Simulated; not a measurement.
# CdTe: the cost of one run

Program: an electronic-structure code, driven from Python. The levels of theory stand in the script. These are calculated values, not measurements.

The COD entry's cell or inner coordinates are ideal or old and differ from later refinements, so a difference from it is no clean test against experiment.

**1. The system**

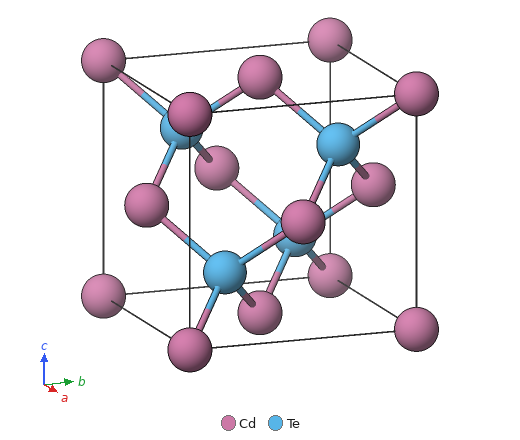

The structure that the script starts from, seen slightly off an axis (cadmium pink, tellurium blue). The cell is the conventional one. Atoms on cell faces are repeated.

The script holds or builds the structure itself.

**2. The code**

The input, lattice.py:

```python
'''How the lattice of CdTe depends on the functional.'''

import dft as az
import numpy as np

FILLING = 'Fixed'
FORCE_TOL = 0.03

def edges_and_angles(cell):
    cell = np.asarray(cell)
    a, b, c = np.linalg.norm(cell, axis=1)
    cosines = cell[1] @ cell[2] / (b * c), cell[0] @ cell[2] / (a * c), cell[0] @ cell[1] / (a * b)
    return (a, b, c, *np.degrees(np.arccos(cosines)))

system = (
    az.Lattice.from_parameters(4.532554, 4.532554, 4.532554, alpha=60.0, beta=60.0, gamma=60.0)
    .atom('Cd', [0.0, 0.0, 0.0])
    .atom('Te', [0.25, 0.25, 0.25])
)

calc = system.calculation()
calc = calc.kpoints(5).occupations(FILLING)
calc = calc.relax(cell=True, force_tolerance=FORCE_TOL)

levels = [('pbe', 'd3bj'), ('lda', 'none'), ('revpbe', 'd3bj')]
print('level            a       b       c    alpha   beta  gamma  V/atom  steps')
for name, dispersion in levels:
    seen = []
    run = calc.functional(name, dispersion=dispersion).session().plan()
    res = run.execute(on_event=lambda e: seen.append(e) if e['event'] == 'relax_step' else None)
    cell = res.lattice.cell_ang
    label = name if dispersion == 'none' else f'{name}+{dispersion}'
    print('{:13s} {:7.4f} {:7.4f} {:7.4f} {:6.2f} {:6.2f} {:6.2f}'.format(label, *edges_and_angles(cell)), f'{abs(np.linalg.det(cell)) / len(res.lattice.sites):7.3f} {len(seen):5d}')
```

**3. The run**

Started as:

```console
python lattice.py
```

**Question.** How long does this script take on 1 thread of Arm Neoverse V1, shared host, and how much memory does it need?

About 19 s, with a peak of 0.42 GiB.
